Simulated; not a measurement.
## C_Mg in MgO (Fm-3m), charge 0

Aim: the structure, spin and electronic states of C_Mg in MgO (Fm-3m) with charge 0. The model is a cell of 54 host atoms with 1 Mg taken out and 1 C put in.

Main program and level: unnamed code; plane-wave PAW DFT, r2SCAN; relaxation and single points of a defect supercell.

**1. The starting structure**

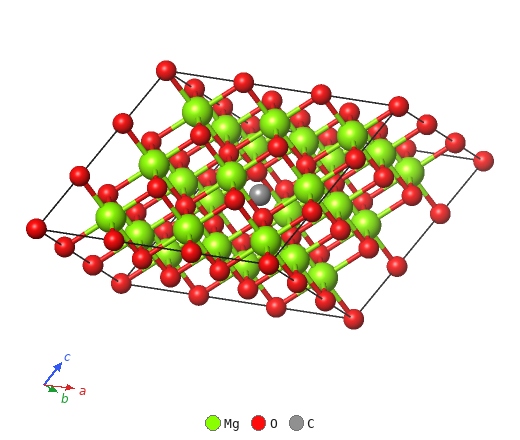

The starting structure, seen from a free direction (magnesium green, oxygen red, carbon grey). Bonds to atoms that aren't drawn are left out. Some periodic images of atoms are drawn too.

The cell holds 54 atoms: 26 Mg, 27 O and 1 C. Cell: a = 8.925 Å, b = 8.925 Å, c = 8.925 Å, α = 60.0°, β = 60.0°, γ = 60.0°. It derives from MgO (space group Fm-3m). Nearest the centre at fractional (0.667, 0.667, 0.333): C51 at 0.00 Å, O28 at 2.10 Å, O44 at 2.10 Å, O32 at 2.10 Å, O34 at 2.10 Å, O46 at 2.10 Å, O50 at 2.10 Å, Mg9 at 2.98 Å.

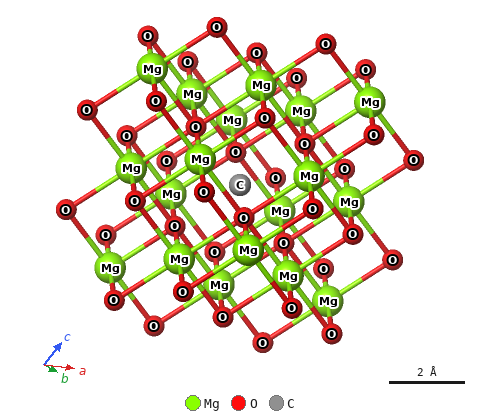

The atoms within 5 Å of the centre.

Structure file:

```xyz
54
Lattice="0.0000 6.3112 6.3112 6.3112 0.0000 6.3112 6.3112 6.3112 0.0000" Properties=species:S:1:pos:R:3 pbc="T T T"
Mg    0.0000    0.0000    0.0000
O     2.1037    2.1037    2.1037
Mg    2.1037    2.1037    0.0000
O     4.2075    4.2075    2.1037
Mg    4.2075    4.2075    0.0000
O     6.3112    6.3112    2.1037
Mg    2.1037    0.0000    2.1037
O     4.2075    2.1037    4.2075
Mg    4.2075    2.1037    2.1037
O     6.3112    4.2075    4.2075
Mg    6.3112    4.2075    2.1037
O     8.4150    6.3112    4.2075
Mg    4.2075    0.0000    4.2075
O     6.3112    2.1037    6.3112
Mg    6.3112    2.1037    4.2075
O     8.4150    4.2075    6.3112
Mg    8.4150    4.2075    4.2075
O    10.5187    6.3112    6.3112
Mg    0.0000    2.1037    2.1037
O     2.1037    4.2075    4.2075
Mg    2.1037    4.2075    2.1037
O     4.2075    6.3112    4.2075
Mg    4.2075    6.3112    2.1037
O     6.3112    8.4150    4.2075
Mg    2.1037    2.1037    4.2075
O     4.2075    4.2075    6.3112
Mg    4.2075    4.2075    4.2075
O     6.3112    6.3112    6.3112
Mg    6.3112    6.3112    4.2075
O     8.4150    8.4150    6.3112
Mg    4.2075    2.1037    6.3112
O     6.3112    4.2075    8.4150
Mg    6.3112    4.2075    6.3112
O     8.4150    6.3112    8.4150
Mg    8.4150    6.3112    6.3112
O    10.5187    8.4150    8.4150
Mg    0.0000    4.2075    4.2075
O     2.1037    6.3112    6.3112
Mg    2.1037    6.3112    4.2075
O     4.2075    8.4150    6.3112
Mg    4.2075    8.4150    4.2075
O     6.3112   10.5187    6.3112
Mg    2.1037    4.2075    6.3112
O     4.2075    6.3112    8.4150
Mg    4.2075    6.3112    6.3112
O     6.3112    8.4150    8.4150
Mg    6.3112    8.4150    6.3112
O     8.4150   10.5187    8.4150
Mg    4.2075    4.2075    8.4150
O     6.3112    6.3112   10.5187
C     6.3112    6.3112    8.4150
O     8.4150    8.4150   10.5187
Mg    8.4150    8.4150    8.4150
O    10.5187   10.5187   10.5187
```

Known beforehand: the electronic dielectric constant, 3.24, and the static one, 10.37, from a response run on this crystal (DFPT, PBEsol) at that run's own cell.

The cell's shortest repeat is 8.9 Å.

**2. Relaxation, r2SCAN**

Each atom starts 0.05 Å or so off its site in a random direction: a symmetric start keeps its symmetry, and would miss off-centre moves and Jahn–Teller distortions. Forces are taken at one point at (¼, ¼, ¼).

Contents of q0.relax/input.yaml:

```yaml
crystal:
  lattice:
    - [0.0, 2.10374764, 2.10374764]
    - [2.10374764, 0.0, 2.10374764]
    - [2.10374764, 2.10374764, 0.0]
  atoms:
    - { symbol: Mg, position: [0.0, 0.0, 0.0] }
    - { symbol: O, position: [0.5, 0.5, 0.5] }
  supercell: [3, 3, 3]
  defects: [{ substitution: { at: 50, symbol: C } }]
basis:
  ecutwfc: 500
  xc_grid: 2
hamiltonian:
  xc: r2scan
  pseudopotentials: { kind: paw, paw: { folder: soft_1 } }
kpoints:
  mp_grid: { grid: [1, 1, 1], shift: [0.25, 0.25, 0.25] }
scf:
  occupations: { method: fixed }
  max_iter: 80
output:
  forces: true
  charged_corrections: { epsilon: 3.24, static_epsilon: 10.37 }
relax:
  f_tol: 0.02
  max_steps: 80
  random_displacement: { amplitude: 0.05, seed: 2439 }
checkpoint:
  write: "../q0.relax.run"
  compress: false
  write_wavefunctions: true
  write_every: 100000
```

Run with:

```
dft run input.yaml --threads 4 --pin off --max-ram 7536MiB --backend cpu --events-out ev --progress --plain --runs-dir out
```

Numbers of over 12 decimals in the logs are rounded to 6 here.

The log of the run:

```text
[... repeated set-up lines and file paths are left out, and long positions are rounded to six places ...]
Engine: dft, aarch64-unknown-linux-gnu
Pseudopotentials: kind: paw
Pseudopotential: Mg, paw, valence charge 10, recommended cutoff 500 eV (meta_gga), soft_1/Mg.paw
Pseudopotential: O, paw, valence charge 6, recommended cutoff 500 eV (meta_gga), soft_1/O.paw
Pseudopotential: C, paw, valence charge 4, recommended cutoff 500 eV (meta_gga), soft_1/C.paw
Functional definition: r2SCAN
  parameter k0 = 0.174
  parameter k1 = 0.065
  parameter a1 = 4.9479
  exchange = r2scan_x(k0 = k0, k1 = k1, a1 = a1)
  correlation = r2scan_c
Crystal: 54 atoms, lattice volume = 502.776 Å³
Basis set: ecut = 500 eV, 12675 PW (Γ), exchange–correlation on 144×144×144 points (8 copies of the dense FFT grid, shifted against one another)
Bands: 267, of which v1, the nominal top of the filled ones, is band 213 counted from 1 (212 counted from 0)
Symmetry: 1 space group operations
k-points: 1
Non-local potential: Mg, projectors of the file, l = 0: 3, l = 1: 2, l = 2: 1
Non-local potential: O, projectors of the file, l = 0: 2, l = 1: 2, l = 2: 1
Non-local potential: C, projectors of the file, l = 0: 2, l = 1: 2, l = 2: 1
PAW form: soft (Blöchl's): semilocal exchange-correlation on the pseudo side does not see the compensation charge
PAW frozen core: Mg, regenerated for the run's functional (the file was generated under x = pbe(κ = 0.804, μ = 0.219515), c = pbe(β = 0.066725))
PAW frozen core: O, regenerated for the run's functional (the file was generated under x = pbe(κ = 0.804, μ = 0.219515), c = pbe(β = 0.066725))
PAW frozen core: C, regenerated for the run's functional (the file was generated under x = pbe(κ = 0.804, μ = 0.219515), c = pbe(β = 0.066725))
PAW one-centre angular grid: Mg, 302 points (default); XC on 224 Gauss nodes
PAW one-centre angular grid: O, 302 points (default); XC on 160 Gauss nodes
PAW one-centre angular grid: C, 302 points (default); XC on 219 of its mesh's 2255 points in the sphere
Initial density: superposition of atomic densities (chi_scale 0.1, normalization cell, long waves kept (reshape's long-wave potential 0.28 eV rms))
Initial wavefunctions: pseudopotential atomic-orbital guess
Functional: x = r2scan, c = r2scan; τ floored in thin density (d = 2e-4 eV/Å³)
SCF iter   1: F=—  HF=-65759.897292 eV  |F-HF|=—  |Δ(HF+E_count)|=         —  Δρ=8.36e-2  dr2=3.02e1  dr2_τ=2.29e0  ethr=3.10e-3  ⟨swp⟩=4.0  Hψ=767  notcnv=0  defer=52
preconditioner: auto → Resta (q_TF=auto, 2.654 Å⁻¹)  ε∞=3.1  [insulator: Δε(μ)=2.591 eV  Ē_g=16.875 eV  n_scr=168 (ndim 8)  ℏωp=24.5 eV  f_vac=0.000  ε∞_Penn≈3.1]
SCF iter   2: F=—  HF=-65763.358466 eV  |F-HF|=—  |Δ(HF+E_count)|=    3.46e0  Δρ=4.12e-2  dr2=5.88e0  dr2_τ=3.28e-1  ethr=3.10e-3  ⟨swp⟩=4.0  Hψ=479  notcnv=0  defer=51
SCF iter   3: F=—  HF=-65766.480319 eV  |F-HF|=—  |Δ(HF+E_count)|=    3.12e0  Δρ=1.15e-2  dr2=4.57e-1  dr2_τ=3.30e-2  ethr=1.38e-3  ⟨swp⟩=4.0  Hψ=475  notcnv=0  defer=51
SCF iter   4: F=—  HF=-65766.833489 eV  |F-HF|=—  |Δ(HF+E_count)|=   3.53e-1  Δρ=3.91e-3  dr2=7.26e-2  dr2_τ=7.30e-3  ethr=1.07e-4  ⟨swp⟩=3.0  Hψ=372  notcnv=0  defer=52
SCF iter   5: F=—  HF=-65766.821959 eV  |F-HF|=—  |Δ(HF+E_count)|=   1.15e-2  Δρ=1.13e-3  dr2=3.56e-3  dr2_τ=4.24e-4  ethr=1.71e-5  ⟨swp⟩=3.0  Hψ=327  notcnv=0  defer=52
SCF iter   6: F=—  HF=-65766.825834 eV  |F-HF|=—  |Δ(HF+E_count)|=   3.88e-3  Δρ=4.40e-4  dr2=1.04e-3  dr2_τ=9.83e-5  ethr=8.35e-7  ⟨swp⟩=2.0  Hψ=328  notcnv=0  defer=52
SCF iter   7: F=—  HF=-65766.825804 eV  |F-HF|=—  |Δ(HF+E_count)|=   3.06e-5  Δρ=1.71e-4  dr2=1.18e-4  dr2_τ=1.29e-5  ethr=2.44e-7  ⟨swp⟩=2.0  Hψ=321  notcnv=0  defer=52
SCF iter   8: F=-65766.825817 eV  HF=-65766.825816 eV  |F-HF|=7.15e-7  |Δ(HF+E_count)|=   1.25e-5  Δρ=3.98e-5  dr2=5.48e-6  dr2_τ=9.11e-7  ethr=2.35e-9  ⟨swp⟩=2.0  Hψ=810  notcnv=0
SCF 1 converged in 8 iterations: F = -65766.825817 eV  dr2 = 5.48e-6
  greatest PAW one-centre occupation: 1.000 electrons in one spin orbital (limit 2), on the Mg atom at site 18 (counted from 0), in its partial waves of l = 0
relax step   1: F+E_penalty+E_count = -65766.82581715 eV  Δ(F+E_penalty+E_count) = +0.000e0 eV  max|allowed force component| = 9.341e-1 eV/Å  Δτ_max = 0.0000 Å  (8 SCF iters, dr2 threshold 1.00e-5 eV, accepted)
[... the SCF cycles and remarks between the steps are left out from here to the last step ...]
relax step   2: F+E_penalty+E_count = -65767.38137695 eV  Δ(F+E_penalty+E_count) = -5.556e-1 eV  max|allowed force component| = 5.413e-1 eV/Å  Δτ_max = 0.0479 Å  (6 SCF iters, dr2 threshold 5.45e-5 eV, accepted)
relax step   3: F+E_penalty+E_count = -65767.62272577 eV  Δ(F+E_penalty+E_count) = -2.413e-1 eV  max|allowed force component| = 5.122e-1 eV/Å  Δτ_max = 0.0411 Å  (6 SCF iters, dr2 threshold 1.83e-5 eV, accepted)
relax step   4: F+E_penalty+E_count = -65767.78050289 eV  Δ(F+E_penalty+E_count) = -1.578e-1 eV  max|allowed force component| = 9.831e-1 eV/Å  Δτ_max = 0.0857 Å  (6 SCF iters, dr2 threshold 8.81e-5 eV, accepted)
relax step   5: F+E_penalty+E_count = -65768.20780730 eV  Δ(F+E_penalty+E_count) = -4.273e-1 eV  max|allowed force component| = 1.967e0 eV/Å  Δτ_max = 0.1955 Å  (7 SCF iters, dr2 threshold 1.00e-4 eV, accepted)
relax step   6: F+E_penalty+E_count = -65768.46283935 eV  Δ(F+E_penalty+E_count) = -2.550e-1 eV  max|allowed force component| = 2.103e0 eV/Å  Δτ_max = 0.0630 Å  (6 SCF iters, dr2 threshold 1.00e-4 eV, accepted)
relax step   7: F+E_penalty+E_count = -65768.73883712 eV  Δ(F+E_penalty+E_count) = -2.760e-1 eV  max|allowed force component| = 5.378e0 eV/Å  Δτ_max = 0.1949 Å  (7 SCF iters, dr2 threshold 1.00e-4 eV, accepted)
relax step   8: F+E_penalty+E_count = -65769.01712351 eV  Δ(F+E_penalty+E_count) = -2.783e-1 eV  max|allowed force component| = 1.917e0 eV/Å  Δτ_max = 0.1147 Å  (6 SCF iters, dr2 threshold 1.00e-4 eV, accepted)
relax step   9: F+E_penalty+E_count = -65769.19405665 eV  Δ(F+E_penalty+E_count) = -1.769e-1 eV  max|allowed force component| = 8.511e-1 eV/Å  Δτ_max = 0.2000 Å  (7 SCF iters, dr2 threshold 1.00e-4 eV, accepted)
relax step  10: F+E_penalty+E_count = -65769.22426657 eV  Δ(F+E_penalty+E_count) = -3.021e-2 eV  max|allowed force component| = 6.604e-2 eV/Å  Δτ_max = 0.0850 Å  (5 SCF iters, dr2 threshold 9.21e-5 eV, accepted)
relax step  11: F+E_penalty+E_count = -65769.22424054 eV  Δ(F+E_penalty+E_count) = +2.603e-5 eV  max|allowed force component| = 6.302e-2 eV/Å  Δτ_max = 0.0332 Å  (7 SCF iters, rejected (line search))
relax step  12: F+E_penalty+E_count = -65769.22427377 eV  Δ(F+E_penalty+E_count) = -7.194e-6 eV  max|allowed force component| = 6.516e-2 eV/Å  Δτ_max = 0.0000 Å  (7 SCF iters, accepted)
relax step  13: F+E_penalty+E_count = -65769.22421261 eV  Δ(F+E_penalty+E_count) = +6.116e-5 eV  max|allowed force component| = 6.257e-2 eV/Å  Δτ_max = 0.0334 Å  (7 SCF iters, rejected (line search))
relax step  14: F+E_penalty+E_count = -65769.22406559 eV  Δ(F+E_penalty+E_count) = +2.082e-4 eV  max|allowed force component| = 2.095e-1 eV/Å  Δτ_max = 0.0125 Å  (7 SCF iters, rejected (line search))
relax step  15: F+E_penalty+E_count = -65769.22490727 eV  Δ(F+E_penalty+E_count) = -6.335e-4 eV  max|allowed force component| = 3.679e-2 eV/Å  Δτ_max = 0.0061 Å  (6 SCF iters, accepted)
relax step  16: F+E_penalty+E_count = -65769.22502234 eV  Δ(F+E_penalty+E_count) = -1.151e-4 eV  max|allowed force component| = 3.527e-2 eV/Å  Δτ_max = 0.0136 Å  (6 SCF iters, dr2 threshold 4.32e-7 eV, accepted)
SCF iter   1: F=—  HF=-65769.224150 eV  |F-HF|=—  |Δ(HF+E_count)|=         —  Δρ=4.35e-4  dr2=6.40e-4  dr2_τ=2.62e-3  ethr=1.51e-6  ⟨swp⟩=5.0  Hψ=554  notcnv=0  defer=52
SCF iter   2: F=—  HF=-65769.224500 eV  |F-HF|=—  |Δ(HF+E_count)|=   3.50e-4  Δρ=2.38e-4  dr2=1.12e-4  dr2_τ=1.64e-5  ethr=1.50e-7  ⟨swp⟩=3.0  Hψ=396  notcnv=0  defer=52
SCF iter   3: F=—  HF=-65769.224510 eV  |F-HF|=—  |Δ(HF+E_count)|=   9.64e-6  Δρ=1.03e-4  dr2=2.62e-5  dr2_τ=2.22e-6  ethr=2.64e-8  ⟨swp⟩=2.0  Hψ=326  notcnv=0  defer=50
SCF iter   4: F=—  HF=-65769.225099 eV  |F-HF|=—  |Δ(HF+E_count)|=   5.90e-4  Δρ=1.66e-5  dr2=8.33e-7  dr2_τ=1.10e-7  ethr=6.16e-9  ⟨swp⟩=2.0  Hψ=430  notcnv=0  defer=50
SCF iter   5: F=—  HF=-65769.225099 eV  |F-HF|=—  |Δ(HF+E_count)|=   2.10e-7  Δρ=7.01e-6  dr2=1.82e-7  dr2_τ=2.59e-8  ethr=2.35e-11  ⟨swp⟩=5.0  Hψ=915  notcnv=0
SCF iter   6: F=-65769.225099 eV  HF=-65769.225099 eV  |F-HF|=1.31e-9  |Δ(HF+E_count)|=   5.01e-9  Δρ=2.28e-6  dr2=1.72e-8  dr2_τ=2.82e-9  ethr=2.35e-11  ⟨swp⟩=4.0  Hψ=802  notcnv=0
SCF 17 converged in 6 iterations: F = -65769.225099 eV  dr2 = 1.72e-8
relax step  17: F+E_penalty+E_count = -65769.22509931 eV  Δ(F+E_penalty+E_count) = -7.697e-5 eV  max|allowed force component| = 1.146e-2 eV/Å  Δτ_max = 0.0073 Å  (6 SCF iters, accepted)
NSCF: frozen V_eff on 1 k-points
the band table was solved once a step of the walk had ended and its energy, with any forces and stress, was formed, with the checks that follow a solve (1133 applications of the Hamiltonian). They found nothing against the state; [...]
iter 1 solved again at ethr=4.02e-12 eV; its pass at ethr=3.10e-3 eV (dr2=1.71e-8 eV) is discarded
SCF iter   1: F=—  HF=-65769.225099 eV  |F-HF|=—  |Δ(HF+E_count)|=         —  Δρ=2.28e-6  dr2=1.72e-8  dr2_τ=2.82e-9  ethr=4.02e-12  ⟨swp⟩=1.0  Hψ=745  notcnv=0
SCF iter   2: F=-65769.225099 eV  HF=-65769.225099 eV  |F-HF|=1.96e-9  |Δ(HF+E_count)|=   2.07e-9  Δρ=9.67e-7  dr2=3.15e-9  dr2_τ=4.27e-10  ethr=4.02e-12  ⟨swp⟩=4.0  Hψ=621  notcnv=0
SCF 18 converged in 2 iterations: F = -65769.225099 eV  dr2 = 3.15e-9
NSCF: frozen V_eff on 1 k-points
the band table was solved once a step of the walk had ended and its energy, with any forces and stress, was formed, with the checks that follow a solve (793 applications of the Hamiltonian). They found nothing against the state; [...]
SCF converged after 2 iterations
Free energy (F): -65769.225099 eV
Harris-Foulkes:  -65769.225099 eV  (|F-HF|=1.96e-9)
Internal energy: -65769.225099 eV  (E = F + TS)
E sigma→0 (E₀):  -65769.225099 eV
Fermi energy:    8.446600 eV
--- Per-component energies (eV) ---
  E_band       = -8189.436353
  E_kinetic    = 6610.047143
  E_local      = -45049.708666  (includes V_loc(G=0)·N_el)
  E_nonlocal   = 6493.925020
  E_hartree    = 15050.825931
  E_xc         = -2681.432009
  E_vxc        = -3859.865264  (∫ρ·V_xc dr)
  E_paw        = -12464.864545  (= ΣΔE_a)
  E_vpaw       = -2731.728194  (= ΣTr[D̂ρ^β])
  E_aug_tail   = 0.007004  (compensation charges beyond the density's cutoff)
  E_vtau       = 246.234623  (kinetic-family band-sum trace: ∫τ·v_τ [+ j·A + Jᵃ·Aᵃ] dr)
  E_ewald      = -33726.456383
  E_core_change = -1.568594  (= ΣΔE_core)
  E_smearing   = -0.000000  (= −TS)
  E_closure    = 0.000000  (closes the sum)
  Σ components = -65769.225099   (vs F -65769.225099, Δ=0.00e0)
--- Forces (eV/Å), atoms counted from 1 ---
  atom   1  Mg     0.00005890    -0.00234088    -0.00449338
  atom   2  O     -0.00099889    -0.00108375    -0.00144647
  [... 25 atoms left out ...]
  atom  28  O      0.00009385     0.00038009    -0.00398569
  [... 3 atoms left out ...]
  atom  32  O      0.00018952    -0.00693860    -0.00016791
  [... 1 atom left out ...]
  atom  34  O      0.00600999     0.00115739    -0.00056362
  atom  35  Mg    -0.00545375    -0.00107259     0.00253641
  [... 8 atoms left out ...]
  atom  44  O     -0.00616948     0.00079194     0.00061716
  [... 1 atom left out ...]
  atom  46  O      0.00164188     0.00579685    -0.00641203
  atom  47  Mg    -0.00106086    -0.00453825     0.00407945
  [... 2 atoms left out ...]
  atom  50  O     -0.00044878     0.00133344     0.01122181
  atom  51  C     -0.00025752    -0.00177326    -0.00420881
  [... 1 atom left out ...]
  atom  53  Mg    -0.00372778    -0.00268961     0.00024890
  [... 1 atom left out ...]
  max |Σ_I F_I| component: 1.20e-2 eV/Å
--- Band table (eV) ---
  k-point 0: bands = ["-67.7570", "-67.6500", "-67.6494", "-67.6441", [... 259 left out ...] "21.0874", "21.1885", "21.1998", "21.2522"]
--- Relaxed structure (17 steps of the walk, 14 accepted, 0 SCFs on fresh bases) ---
  F+E_penalty+E_count = -65769.22509931 eV   max|allowed force component| = 1.146e-2 eV/Å
  atoms:
    - { symbol: Mg, position: [0.000985, 0.002126, -0.001880] }
    - { symbol: O, position: [0.168391, 0.164403, 0.164988] }
    [... 25 atoms left out ...]
    - { symbol: O, position: [0.491587, 0.487416, 0.512787] }
    [... 3 atoms left out ...]
    - { symbol: O, position: [0.488480, 0.844465, 0.155864] }
    [... 1 atom left out ...]
    - { symbol: O, position: [0.491043, 0.841667, 0.513470] }
    - { symbol: Mg, position: [0.335952, 0.667066, 0.663557] }
    [... 8 atoms left out ...]
    - { symbol: O, position: [0.845384, 0.487440, 0.158992] }
    [... 1 atom left out ...]
    - { symbol: O, position: [0.803259, 0.527250, 0.470233] }
    - { symbol: Mg, position: [0.653257, 0.322219, 0.677892] }
    [... 2 atoms left out ...]
    - { symbol: O, position: [0.846053, 0.841613, 0.158463] }
    - { symbol: C, position: [0.704884, 0.625770, 0.371877] }
    [... 1 atom left out ...]
    - { symbol: Mg, position: [0.652872, 0.679910, 0.677640] }
    [... 1 atom left out ...]
```

It took 3.2 min on 4 threads of Arm Neoverse V1, shared host; peak memory 1.5 GiB.

Relaxation path:

| step | energy less that of the first step (eV) | largest force component (eV/Å) |
| --- | --- | --- |
| 1 | 0.0000 | 0.9341 |
| 2 | -0.5556 | 0.5413 |
| 3 | -0.7969 | 0.5122 |
| 4 | -0.9547 | 0.9831 |
| 5 | -1.3820 | 1.9667 |
| 6 | -1.6370 | 2.1030 |
| 7 | -1.9130 | 5.3783 |
| 8 | -2.1913 | 1.9174 |
| 9 | -2.3682 | 0.8511 |
| 10 | -2.3984 | 0.0660 |
| 11 | -2.3984 | 0.0630 |
| 12 | -2.3985 | 0.0652 |
| 13 | -2.3984 | 0.0626 |
| 14 | -2.3982 | 0.2095 |
| 15 | -2.3991 | 0.0368 |
| 16 | -2.3992 | 0.0353 |
| 17 | -2.3993 | 0.0115 |

Relaxation steps 11, 13, 14 were tried and not accepted.

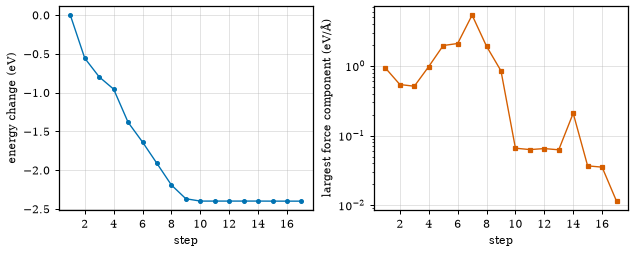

Energy and largest force along the relaxation.

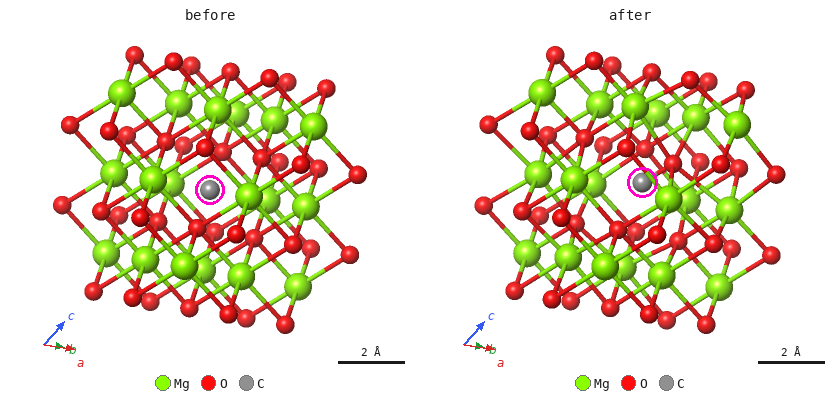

Before and after: the atoms that start within 5 Å of the centre. C51, which moves most, is ringed if it is among them.

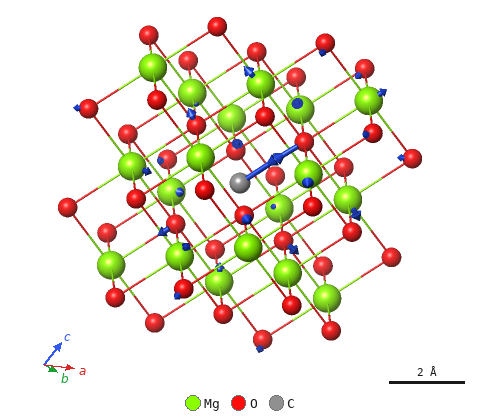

Displacements in the relaxation from the typed sites near the centre, exaggerated, the mean shift taken out; the longest in the cell stands for 0.48 Å.

The atoms that moved most (Å, from the sites as typed, ahead of the random displacement, the mean shift of all atoms taken out):

| atom | dx | dy | dz | length |
| --- | --- | --- | --- | --- |
| C51 | -0.016 | 0.483 | -0.013 | 0.483 |
| O46 | -0.017 | -0.380 | -0.014 | 0.380 |
| Mg15 | 0.000 | -0.020 | 0.152 | 0.153 |
| Mg53 | 0.152 | -0.020 | 0.000 | 0.153 |
| Mg9 | -0.151 | -0.016 | 0.000 | 0.152 |
| Mg47 | 0.000 | -0.016 | -0.151 | 0.152 |
| O32 | 0.001 | -0.143 | 0.001 | 0.143 |
| O34 | 0.137 | 0.027 | 0.000 | 0.139 |

The largest force component ends at 0.0115 eV/Å, within the tolerance of 0.02 eV/Å. The energy fell by 2.40 eV, counted from the randomly displaced start.

Neighbours of C51 at the end:

| atom | distance (Å) |
| --- | --- |
| O46 | 1.242 |
| O44 | 2.263 |
| O28 | 2.266 |
| O50 | 2.299 |
| O34 | 2.302 |
| O32 | 2.729 |
| Mg9 | 2.755 |
| Mg47 | 2.757 |
| Mg15 | 2.777 |
| Mg53 | 2.779 |

Among the atoms that came to bonding distance: O46–C51 1.24 Å (from 2.10).

(Part 1 of 2 ends here.)

[Logs are printed without paths, hosts, clocks, repeated set-up lines and the standing remarks that a program may print on its own settings, such as how far it seeks lower states.]

[Hosts, paths, dates, database ids (printed as entryN), source tags and the programs' standing remarks are cut or masked in the printed files.]

[A defect's name tells the site on which it was built; relaxed atoms can leave that site.]

[For some hosts the program warned that the k-mesh of the response run may be too coarse for force constants and the static dielectric constant; such warnings are not shown here.]
